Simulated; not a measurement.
## BeNi (Pm-3m): heat capacity C_V against temperature, fitted and tested on a withheld row

System: BeNi (Pm-3m), 1 Be and 1 Ni in the cell. Cell as run: a = 2.583, b = 2.583, c = 2.583 Å, angles 90.0, 90.0, 90.0°, 2 atoms. From the study “BeNi (Pm-3m): from the cell to its phonons”.

Method: DFT PBEsol, scalar-relativistic, plane waves, PAW. Settings shared by all rows: cutoff 420 eV, 16×16×16 k-mesh, 4×4×4 q-mesh, Methfessel-Paxton occupations, smearing width 0.15 eV. This run has no spin polarisation, although Ni can carry a moment. The phonon runs are without spin polarisation, although Ni often carries a moment. These are harmonic frequencies at zero temperature: anharmonic shifts, linewidths and thermal expansion are left out.

Harmonic thermodynamic functions per atom, from the density of states. Interpolated from a 4×4×4 q mesh.

Computed values, one withheld:

```tsv
temperature (K)	heat capacity C_V (J/mol-atom/K)
0	0.00
50	1.62
100	7.02
200	15.13
300	19.39
400	21.50
500	22.64
600	?
700	23.71
800	23.99
900	24.18
1000	24.33
```

**Question.** Fit the rows given and predict the heat capacity C_V at temperature = 600 K.

**Law.** At high temperature the harmonic heat capacity approaches 3R as C_V = 3R (1 − Θ²/20T² + b/T⁴), a parabola in 1/T², with Θ the second-moment Debye temperature. Only rows above 0.85 × 3R are used. In symbols, C_V = c0 + c1 w + c2 w², w = 10⁴/T², with heat capacity C_V in J/mol-atom/K.

**Fit.** Least squares on 6 rows gives c0 = 24.9299, c1 = -61.8011 and c2 = 111.073.

```tsv
temperature (K)	w	computed	fit	computed − fit
400	0.0625	21.50	21.501	-0.001
500	0.04	22.64	22.636	0.004
700	0.020408	23.71	23.715	-0.005
800	0.015625	23.99	23.991	-0.001
900	0.012346	24.18	24.184	-0.004
1000	0.01	24.33	24.323	0.007
```

The intercept, 24.93, stands against 3R = 24.94 J/(mol K). From the linear term, Θ = √(−20 × 10⁴ c1 / c0) = 704 K.

**Prediction.** At temperature = 600 K, w = 0.027778, so the law predicts 23.299 J/mol-atom/K. The computed value is 23.30 J/mol-atom/K, within one unit of its last digit of the prediction. The row lies between fitted rows, so this is an interpolation. The miss is of the size of the rounding of the printed values.

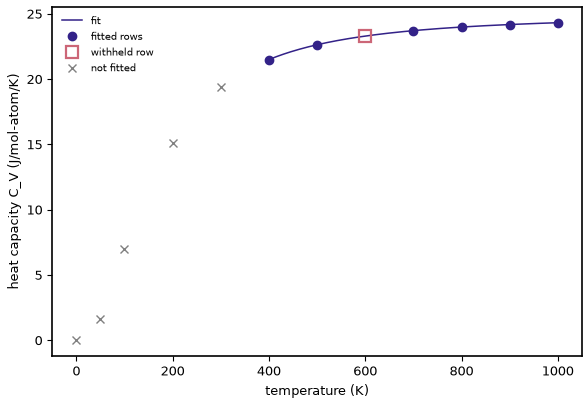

The rows, the fitted law and the withheld row.

Run time: 4 min on 4 threads of Arm Neoverse V1, shared host (DFPT phonons, PBEsol, BeNi, 2 atoms, k-mesh 16×16×16, cutoff 420 eV, q-mesh 4×4×4).

[Logs are printed without paths, hosts, clocks, repeated set-up lines and the standing remarks that a program may print on its own settings, such as how far it seeks lower states.]

[Hosts, paths, dates, database ids (printed as entryN), source tags and the programs' standing remarks are cut or masked in the printed files.]
